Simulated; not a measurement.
# Al: a line through an energy map

How does the energy of Al (P6_3/mmc, No. 194; 4 atoms in the cell) vary with amplitude of mode 5 (93 cm⁻¹), at amplitude of mode 4 (93 cm⁻¹) = −0.294 Å?

Program: an electronic-structure code. Level of theory: DFT LDA+D3(BJ), scalar-relativistic, plane waves, PAW. These are calculated values, not measurements.

1 further run of the same task is left out (set aside as unsound or not needed).

### Step 1. The starting structure

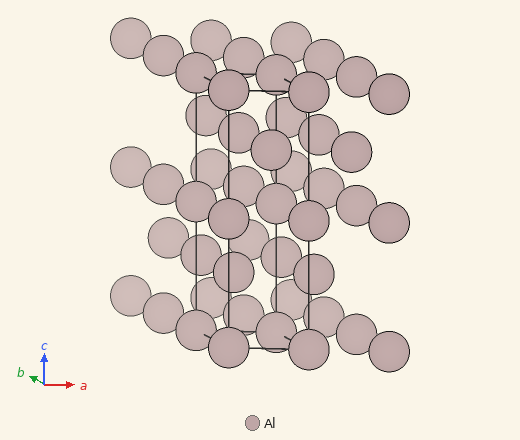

The starting structure, seen slightly off an axis (aluminium light grey). 2×3×1 cells are drawn. Atoms on the faces are drawn again on the opposite ones.

Coordinates:

```xyz
4
Lattice="2.7749 0.0000 0.0000 -1.3875 2.4032 0.0000 0.0000 0.0000 9.1066" Properties=species:S:1:pos:R:3 pbc="T T T"
Al    0.0000    0.0000    0.0000
Al    0.0000    1.6021    2.2766
Al    0.0000    0.0000    4.5533
Al    1.3875    0.8011    6.8299
```

It goes back to an entry of the Materials Project, which need not be the stable form.

This cell was relaxed beforehand with the same method: volume 15.18 Å³/atom, gap on the mesh none (metal).

### Step 2. The scan

The energy is mapped over two normal modes frozen in (zone-centre modes of the cell shown).

- amplitude of mode 4 (93 cm⁻¹), largest displacement: 9 values from −0.588 to 0.588 Å
- amplitude of mode 5 (93 cm⁻¹), largest displacement: 9 values from −0.588 to 0.588 Å

Nothing else is relaxed (the cell and all other modes fixed). Energies count from the relaxed high-symmetry cell. Points are written as (first, second).

The modes come from a phonon run on the reference cell, made beforehand.

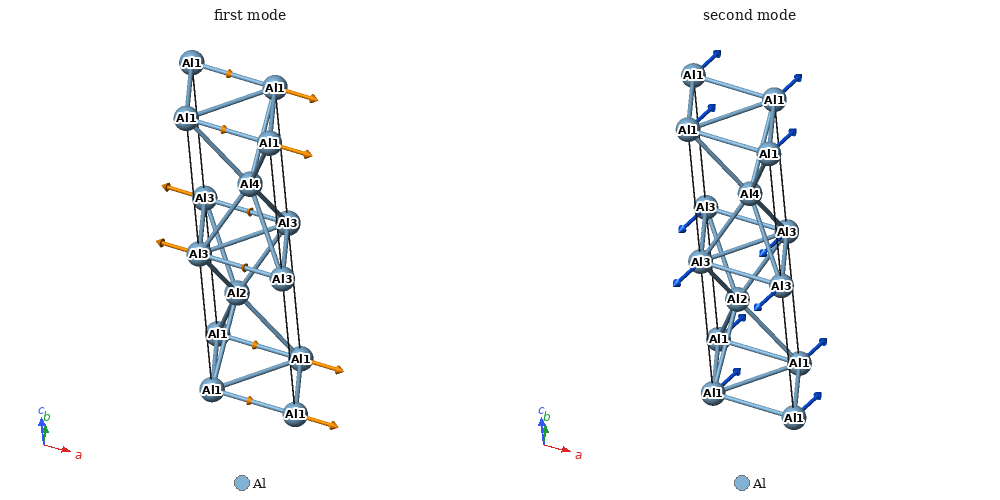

The reference structure; its two panels give the patterns of the first and the second mode as arrows.

Displacement patterns for an amplitude of 1 (Å):

```
atom      x1     y1     z1     x2      y2     z2
 Al1   1.000  0.000  0.000  0.000   1.000  0.000
 Al2   0.000  0.000  0.000  0.000   0.000  0.000
 Al3  -1.000  0.000  0.000  0.000  -1.000  0.000
 Al4   0.000  0.000  0.000  0.000   0.000  0.000
```

### Step 3. Grid point (−0.294 Å, −0.588 Å)

Contents of input.yaml:

```yaml
crystal:
  lattice:
    - [2.7749349733, 0.0, 0.0]
    - [-1.3874674867, 2.4031641807, 0.0]
    - [0.0, 0.0, 9.1065785895]
  atoms:
    - { symbol: Al, position: [-0.2282871362, -0.2446774152, 0.0] }
    - { symbol: Al, position: [0.3333333333, 0.6666666667, 0.25] }
    - { symbol: Al, position: [0.2282871362, 0.2446774152, 0.5] }
    - { symbol: Al, position: [0.6666666667, 0.3333333333, 0.75] }
basis:
  ecutwfc: 420
kpoints:
  mp_grid: { grid: [18, 18, 6] }
hamiltonian:
  xc: lda
  pseudopotentials: { kind: paw, paw: { folder: soft_1 } }
  dispersion: d3bj
scf:
  occupations: { method: gaussian, width: 0.15 }
output:
  forces: true
  stress: true
  eigenvalues: true
```

Launch:

```bash
dft run input.yaml --threads 2 --pin off --max-ram 4096MiB --backend cpu --events-out ev --progress --plain --runs-dir out
```

Standard output, cut to the lines that bear on the results:

```text
Warning: <dir> the record states the generating functional pbe (its physics header spells it `PBE`), which answers neither for hamiltonian.xc's functional nor for the lda family's — results may be inconsistent (PPs are generated against a specific XC)
Warning: the engine holds no damping parameters fitted to this dispersion correction and functional, so the run takes those fitted to pbe (hamiltonian.dispersion, under Limitations)
Warning: RAYON_NUM_THREADS=2 ignored (pool sized by the plan → 2); use --threads N
[...]
Pseudopotentials: kind: paw
Pseudopotential: Al, paw, valence charge 3, recommended cutoff 420 eV (normal), <dir>
Functional definition: SPW92
[...]
Crystal: 4 atoms, lattice volume = 60.728 Å³
Basis set: ecut = 420 eV, 1195 PW (Γ)
Bands: 10, of which v1, the nominal top of the filled ones, is band 6 counted from 1 (5 counted from 0)
Symmetry: 2 space group operations
Space group: P21 (ITA 4), of the structure as read, at distance tolerance 3.9e-5 Å
k-points: 656 of 1944 (time reversal used)
[...]
SCF iter   1: F=—  HF=-2052.746907 eV  |F-HF|=—  |Δ(HF+E_count)|=         —  Δρ=2.32e-2  dr2=3.07e-1  ethr=3.10e-3  ⟨swp⟩=6.8  Hψ=117447  notcnv=0  defer=23
[...]
SCF iter   7: F=-2052.498407 eV  HF=-2052.498407 eV  |F-HF|=1.45e-8  |Δ(HF+E_count)|=   2.29e-7  Δρ=3.07e-6  dr2=1.83e-8  ethr=8.33e-10  ⟨swp⟩=8.1  Hψ=42846  notcnv=0
[...]
SCF converged after 7 iterations
Free energy (F): -2052.498407 eV
[...]
E sigma→0 (E₀):  -2052.490237 eV
Entropy (-TS):   -0.016341 eV (-4.085 meV/atom)
Fermi energy:    8.573653 eV
[...]
--- Forces (eV/Å), atoms counted from 1 ---
  atom   1  Al     0.26951885     0.53505009     0.08793663
  atom   2  Al    -0.46305490     0.33394525    -0.08793661
  atom   3  Al    -0.26951885    -0.53505009     0.08793663
  atom   4  Al     0.46305490    -0.33394525    -0.08793661
[...]
--- Stress (GPa, compression-positive) ---
        0.897901      -0.236149      -0.000000
       -0.236149       0.713606       0.000000
       -0.000000       0.000000       9.808278
  P = ⅓ Tr σ = 3.8066 GPa (38.066 kbar)
--- Band table (eV; the first three rows and the last of 656) ---
  k-point 0: bands = ["-3.0700", "-1.3063", "-1.3024", "3.6709", "4.0428", "11.9849", "12.0075", "19.5862", "20.0403", "20.3582", "20.3769", "20.5516", "20.9491", "21.2268"]
[...]
```

It took 57 s on 2 threads of Arm Neoverse N1, shared host; peak memory 1.1 GiB.

On the map this point reads 0.402 eV.

### Step 4. Grid point (−0.294 Å, −0.441 Å)

Edit input.yaml of step 3 so:

```diff
@@ -6,5 +6,5 @@
   atoms:
-    - { symbol: Al, position: [-0.2282871362, -0.2446774152, 0.0] }
+    - { symbol: Al, position: [-0.1977024593, -0.1835080614, 0.0] }
     - { symbol: Al, position: [0.3333333333, 0.6666666667, 0.25] }
-    - { symbol: Al, position: [0.2282871362, 0.2446774152, 0.5] }
+    - { symbol: Al, position: [0.1977024593, 0.1835080614, 0.5] }
     - { symbol: Al, position: [0.6666666667, 0.3333333333, 0.75] }
@@ -24 +24,5 @@
   eigenvalues: true
+  write_density: true
+  write_potential: true
+  elf: true
+  volumetric_format: npy
```

Launch:

```bash
dft run input.yaml --threads 2 --pin off --max-ram 4096MiB --backend cpu --events-out ev --progress --plain --runs-dir out
```

Standard output:

```text
Warning: <dir> the record states the generating functional pbe (its physics header spells it `PBE`), which answers neither for hamiltonian.xc's functional nor for the lda family's — results may be inconsistent (PPs are generated against a specific XC)
Warning: the engine holds no damping parameters fitted to this dispersion correction and functional, so the run takes those fitted to pbe (hamiltonian.dispersion, under Limitations)
Warning: RAYON_NUM_THREADS=2 ignored (pool sized by the plan → 2); use --threads N
Engine: dft, aarch64-unknown-linux-gnu
[... 3 set-up lines as earlier in the session ...]
  exchange = slater_x
  correlation = pw_c
Crystal: 4 atoms, lattice volume = 60.728 Å³
Basis set: ecut = 420 eV, 1195 PW (Γ)
Bands: 10, of which v1, the nominal top of the filled ones, is band 6 counted from 1 (5 counted from 0)
[... 2 set-up lines as earlier in the session ...]
k-points: 656 of 1944 (time reversal used)
Non-local potential: Al, projectors of the file, l = 0: 2, l = 1: 2, l = 2: 1
PAW form: soft (Blöchl's): semilocal exchange-correlation on the pseudo side does not see the compensation charge
PAW frozen core: Al, regenerated for the run's functional, and the local potential with it (the file was generated under x = pbe(κ = 0.804, μ = 0.2195149727645171), c = pbe(β = 0.06672455060314922))
PAW one-centre angular grid: Al, 110 points (default); XC on 64 Gauss nodes
Initial density: superposition of atomic densities (chi_scale 0.1, normalization cell)
Initial wavefunctions: pseudopotential atomic-orbital guess
Functional: x = slater, c = lda
SCF iter   1: F=—  HF=-2052.886390 eV  |F-HF|=—  |Δ(HF+E_count)|=         —  Δρ=2.29e-2  dr2=3.05e-1  ethr=3.10e-3  ⟨swp⟩=6.7  Hψ=117302  notcnv=0  defer=28
automatic band count: the SCF goes on with 14 bands, as 10 were too few: the levels above may hold too much charge
preconditioner: auto → none  [metal: Δε(μ)=0.008 eV  Ē_g=9.345 eV  σ=0.150 eV  W_gap=0.03  n_scr=6 (ndim 8)  ℏωp=16.5 eV  f_vac=0.000  D(μ)=1.42/eV (n_scr^D=4)  sad-step TF]
SCF iter   2: F=—  HF=-2052.724324 eV  |F-HF|=—  |Δ(HF+E_count)|=   1.62e-1  Δρ=1.47e-2  dr2=1.27e-1  ethr=2.54e-3  ⟨swp⟩=1.0  Hψ=14432  notcnv=0  defer=39
SCF iter   3: F=—  HF=-2052.639820 eV  |F-HF|=—  |Δ(HF+E_count)|=   8.45e-2  Δρ=4.75e-4  dr2=1.21e-4  ethr=1.06e-3  ⟨swp⟩=1.0  Hψ=7849  notcnv=0  defer=42
SCF iter   4: F=—  HF=-2052.639512 eV  |F-HF|=—  |Δ(HF+E_count)|=   3.07e-4  Δρ=1.16e-4  dr2=2.86e-5  ethr=1.00e-6  ⟨swp⟩=2.0  Hψ=11848  notcnv=0  defer=42
SCF iter   5: F=—  HF=-2052.639508 eV  |F-HF|=—  |Δ(HF+E_count)|=   4.31e-6  Δρ=7.30e-5  dr2=1.39e-5  ethr=2.38e-7  ⟨swp⟩=2.0  Hψ=10622  notcnv=0  defer=42
SCF iter   6: F=—  HF=-2052.639504 eV  |F-HF|=—  |Δ(HF+E_count)|=   3.61e-6  Δρ=2.47e-5  dr2=1.54e-6  ethr=1.16e-7  ⟨swp⟩=1.5  Hψ=9262  notcnv=0  defer=42
SCF iter   7: F=-2052.639504 eV  HF=-2052.639504 eV  |F-HF|=5.96e-8  |Δ(HF+E_count)|=   4.13e-7  Δρ=5.29e-6  dr2=7.12e-8  ethr=8.33e-10  ⟨swp⟩=9.4  Hψ=56337  notcnv=0
SCF 1 converged in 7 iterations: F = -2052.639504 eV  dr2 = 7.12e-8
SCF converged after 7 iterations
Free energy (F): -2052.639504 eV
Harris-Foulkes:  -2052.639504 eV  (|F-HF|=5.96e-8)
Internal energy: -2052.623336 eV  (E = F + TS)
E sigma→0 (E₀):  -2052.631420 eV
Entropy (-TS):   -0.016168 eV (-4.042 meV/atom)
Fermi energy:    8.585436 eV
--- Per-component energies (eV) ---
  E_band       = 47.551888
  E_kinetic    = 95.711501
  E_local      = 43.614245  (includes V_loc(G=0)·N_el)
  E_nonlocal   = 44.190755
  E_hartree    = 0.538331
  E_xc         = -152.095478
  E_vxc        = -121.049914  (∫ρ·V_xc dr)
  E_paw        = -1781.606373  (= ΣΔE_a)
  E_vpaw       = -15.991317  (= ΣTr[D̂ρ^β])
  E_aug_tail   = -0.000018  (compensation charges beyond the density's cutoff)
  E_ewald      = -301.731519
  E_disp       = -1.467647  (pairwise vdW)
  E_core_change = 0.222866  (= ΣΔE_core)
  E_smearing   = -0.016168  (= −TS)
  E_closure    = 0.000000  (closes the sum)
  Σ components = -2052.639504   (vs F -2052.639504, Δ=0.00e0)
--- Forces (eV/Å), atoms counted from 1 ---
  atom   1  Al     0.27781439     0.41866636    -0.05265095
  atom   2  Al    -0.36053883     0.15532248     0.05265058
  atom   3  Al    -0.27781439    -0.41866636    -0.05265095
  atom   4  Al     0.36053883    -0.15532248     0.05265058
  max |Σ_I F_I| component: 7.46e-7 eV/Å
--- Stress (GPa, compression-positive) ---
        0.686308      -0.135427      -0.000000
       -0.135427       0.497157       0.000000
       -0.000000       0.000000       6.599966
  P = ⅓ Tr σ = 2.5945 GPa (25.945 kbar)
--- Band table (eV; the first three rows and the last of 656) ---
  k-point 0: bands = ["-3.0682", "-1.3035", "-1.3007", "3.6839", "4.0416", "12.0224", "12.0363", "19.7663", "19.9730", "20.3135", "20.3520", "20.5289", "20.9584", "21.1704"]
  k-point 1: bands = ["-3.0188", "-1.8391", "-0.6704", "2.7657", "5.0442", "10.4900", "13.6233", "19.5565", "20.0105", "20.1851", "20.3335", "20.4349", "20.8976", "20.8977"]
  k-point 2: bands = ["-2.8707", "-2.2802", "0.0545", "1.7764", "6.2864", "9.0155", "15.2543", "18.4328", "20.1211", "20.1282", "20.3550", "20.4631", "20.6239", "20.7181"]
  k-point 655: bands = ["3.5327", "3.5327", "3.6012", "3.6012", "6.6445", "6.6445", "7.3771", "7.3771", "13.1218", "13.1218", "13.4158", "13.4158", "15.4707", "15.4707"]
```

Run time: 72 s. Hardware: 2 threads of Arm Neoverse N1, shared host; peak memory 1.1 GiB.

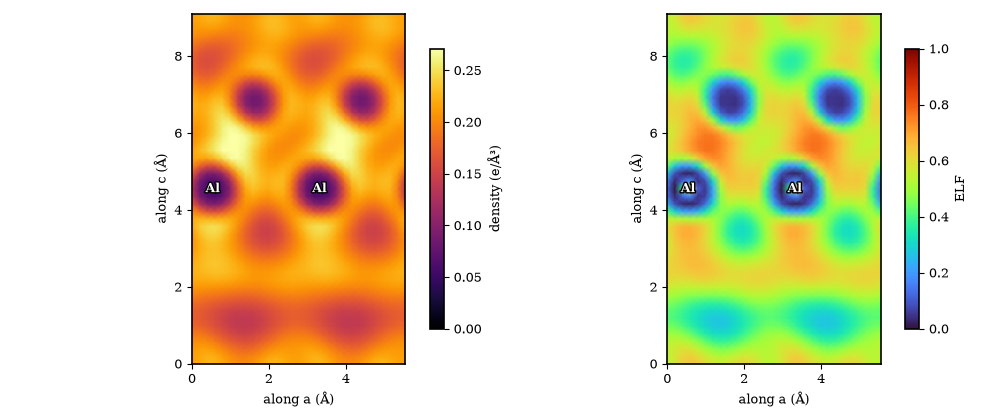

Density (left) and ELF (right) in a lattice plane of the grid's cell (edges 2.77 and 9.11 Å, at 0.184 of the third edge), which holds Al. Only atoms in the plane are labelled. Both are smooth fields of the valence electrons: close to the nuclei they are not physical.

The highest ELF values outside the cores: 0.79 on the Al–Al line, 1.2 Å from Al.

On the map this point reads 0.261 eV.

### Step 5. Point (−0.294 Å, −0.294 Å)

Edit input.yaml of step 4 so:

```diff
@@ -6,5 +6,5 @@
   atoms:
-    - { symbol: Al, position: [-0.1977024593, -0.1835080614, 0.0] }
+    - { symbol: Al, position: [-0.1671177824, -0.1223387076, 0.0] }
     - { symbol: Al, position: [0.3333333333, 0.6666666667, 0.25] }
-    - { symbol: Al, position: [0.1977024593, 0.1835080614, 0.5] }
+    - { symbol: Al, position: [0.1671177824, 0.1223387076, 0.5] }
     - { symbol: Al, position: [0.6666666667, 0.3333333333, 0.75] }
```

Launch:

```bash
dft run input.yaml --threads 2 --pin off --max-ram 4096MiB --backend cpu --events-out ev --progress --plain --runs-dir out
```

Standard output:

```text
Warning: <dir> the record states the generating functional pbe (its physics header spells it `PBE`), which answers neither for hamiltonian.xc's functional nor for the lda family's — results may be inconsistent (PPs are generated against a specific XC)
Warning: the engine holds no damping parameters fitted to this dispersion correction and functional, so the run takes those fitted to pbe (hamiltonian.dispersion, under Limitations)
Warning: RAYON_NUM_THREADS=2 ignored (pool sized by the plan → 2); use --threads N
[... 6 set-up lines as earlier in the session ...]
Crystal: 4 atoms, lattice volume = 60.728 Å³
Basis set: ecut = 420 eV, 1195 PW (Γ)
Bands: 10, of which v1, the nominal top of the filled ones, is band 6 counted from 1 (5 counted from 0)
[... 2 set-up lines as earlier in the session ...]
k-points: 656 of 1944 (time reversal used)
[... 7 set-up lines as earlier in the session ...]
SCF iter   1: F=—  HF=-2052.988346 eV  |F-HF|=—  |Δ(HF+E_count)|=         —  Δρ=2.26e-2  dr2=3.03e-1  ethr=3.10e-3  ⟨swp⟩=6.6  Hψ=117225  notcnv=0  defer=21
automatic band count: the SCF goes on with 14 bands, as 10 were too few: the levels above may hold too much charge
preconditioner: auto → none  [metal: Δε(μ)=0.002 eV  Ē_g=9.350 eV  σ=0.150 eV  W_gap=0.01  n_scr=6 (ndim 8)  ℏωp=16.5 eV  f_vac=0.000  D(μ)=1.41/eV (n_scr^D=4)  sad-step TF]
SCF iter   2: F=—  HF=-2052.827736 eV  |F-HF|=—  |Δ(HF+E_count)|=   1.61e-1  Δρ=1.46e-2  dr2=1.28e-1  ethr=2.52e-3  ⟨swp⟩=1.0  Hψ=14432  notcnv=0  defer=37
SCF iter   3: F=—  HF=-2052.742612 eV  |F-HF|=—  |Δ(HF+E_count)|=   8.51e-2  Δρ=4.54e-4  dr2=1.22e-4  ethr=1.06e-3  ⟨swp⟩=1.0  Hψ=7849  notcnv=0  defer=38
SCF iter   4: F=—  HF=-2052.742302 eV  |F-HF|=—  |Δ(HF+E_count)|=   3.10e-4  Δρ=1.77e-4  dr2=7.97e-5  ethr=1.02e-6  ⟨swp⟩=2.0  Hψ=11836  notcnv=0  defer=38
SCF iter   5: F=—  HF=-2052.742281 eV  |F-HF|=—  |Δ(HF+E_count)|=   2.10e-5  Δρ=6.37e-5  dr2=8.88e-6  ethr=6.64e-7  ⟨swp⟩=2.0  Hψ=10509  notcnv=0  defer=38
SCF iter   6: F=—  HF=-2052.742278 eV  |F-HF|=—  |Δ(HF+E_count)|=   2.47e-6  Δρ=1.45e-5  dr2=2.78e-7  ethr=7.40e-8  ⟨swp⟩=1.9  Hψ=10203  notcnv=0  defer=38
SCF iter   7: F=-2052.742278 eV  HF=-2052.742278 eV  |F-HF|=1.07e-8  |Δ(HF+E_count)|=   6.18e-8  Δρ=3.21e-6  dr2=1.42e-8  ethr=8.33e-10  ⟨swp⟩=10.8  Hψ=51967  notcnv=0
SCF 1 converged in 7 iterations: F = -2052.742278 eV  dr2 = 1.42e-8
SCF converged after 7 iterations
Free energy (F): -2052.742278 eV
Harris-Foulkes:  -2052.742278 eV  (|F-HF|=1.07e-8)
Internal energy: -2052.726221 eV  (E = F + TS)
E sigma→0 (E₀):  -2052.734250 eV
Entropy (-TS):   -0.016057 eV (-4.014 meV/atom)
Fermi energy:    8.592656 eV
--- Per-component energies (eV) ---
  E_band       = 47.614883
  E_kinetic    = 95.575561
  E_local      = 44.001877  (includes V_loc(G=0)·N_el)
  E_nonlocal   = 43.943386
  E_hartree    = 0.503524
  E_xc         = -152.041865
  E_vxc        = -121.000006  (∫ρ·V_xc dr)
  E_paw        = -1781.519584  (= ΣΔE_a)
  E_vpaw       = -15.912930  (= ΣTr[D̂ρ^β])
  E_aug_tail   = -0.000016  (compensation charges beyond the density's cutoff)
  E_ewald      = -301.944414
  E_disp       = -1.467557  (pairwise vdW)
  E_core_change = 0.222866  (= ΣΔE_core)
  E_smearing   = -0.016057  (= −TS)
  E_closure    = -0.000000  (closes the sum)
  Σ components = -2052.742278   (vs F -2052.742278, Δ=0.00e0)
--- Forces (eV/Å), atoms counted from 1 ---
  atom   1  Al     0.27680942     0.27859840    -0.09910822
  atom   2  Al    -0.24660363     0.00451110     0.09910785
  atom   3  Al    -0.27680942    -0.27859840    -0.09910822
  atom   4  Al     0.24660363    -0.00451110     0.09910785
  max |Σ_I F_I| component: 7.50e-7 eV/Å
--- Stress (GPa, compression-positive) ---
        0.432648      -0.070023      -0.000000
       -0.070023       0.356489       0.000000
       -0.000000       0.000000       4.126250
  P = ⅓ Tr σ = 1.6385 GPa (16.385 kbar)
--- Band table (eV; the first three rows and the last of 656) ---
  k-point 0: bands = ["-3.0670", "-1.3027", "-1.2982", "3.6944", "4.0405", "12.0436", "12.0700", "19.8973", "19.9236", "20.1889", "20.2110", "20.6769", "20.9805", "21.0491"]
  k-point 1: bands = ["-3.0176", "-1.8376", "-0.6686", "2.7703", "5.0494", "10.5097", "13.6621", "19.7914", "19.9617", "20.0637", "20.2435", "20.3831", "20.8276", "20.8451"]
  k-point 2: bands = ["-2.8695", "-2.2788", "0.0567", "1.7797", "6.2941", "9.0299", "15.3103", "18.5730", "20.0751", "20.0964", "20.3304", "20.3943", "20.5261", "20.5633"]
  k-point 655: bands = ["3.5351", "3.5351", "3.6049", "3.6049", "6.6379", "6.6379", "7.3909", "7.3909", "13.1891", "13.1891", "13.4166", "13.4166", "15.3146", "15.3146"]
```

Run time: 73 s. Hardware: 2 threads of Arm Neoverse N1, shared host; peak memory 1.1 GiB.

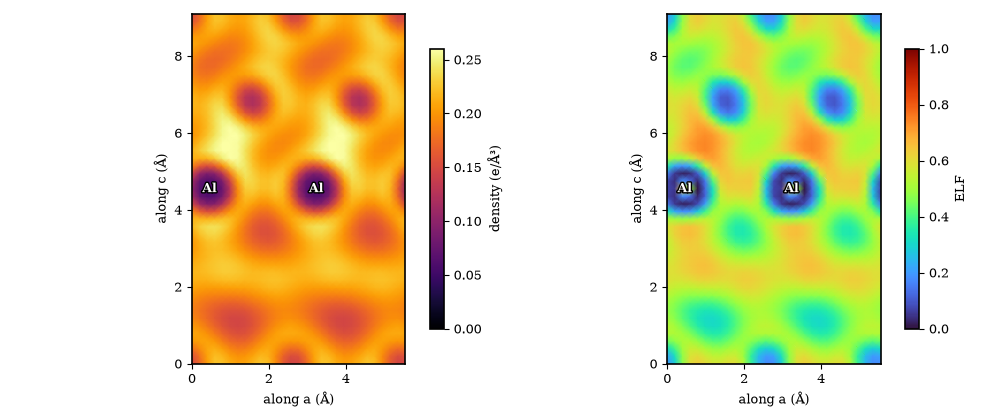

Density (left) and ELF (right) in a lattice plane of the grid's cell (edges 2.77 and 9.11 Å, at 0.122 of the third edge), which holds Al. Only atoms in the plane are labelled. Both are smooth fields of the valence electrons: close to the nuclei they are not physical.

Maxima of ELF outside the ion cores: 0.77 on the Al–Al line, 1.2 Å from Al.

Energy on the map's scale: 0.158 eV.

(Continued in part 2 of 2.)
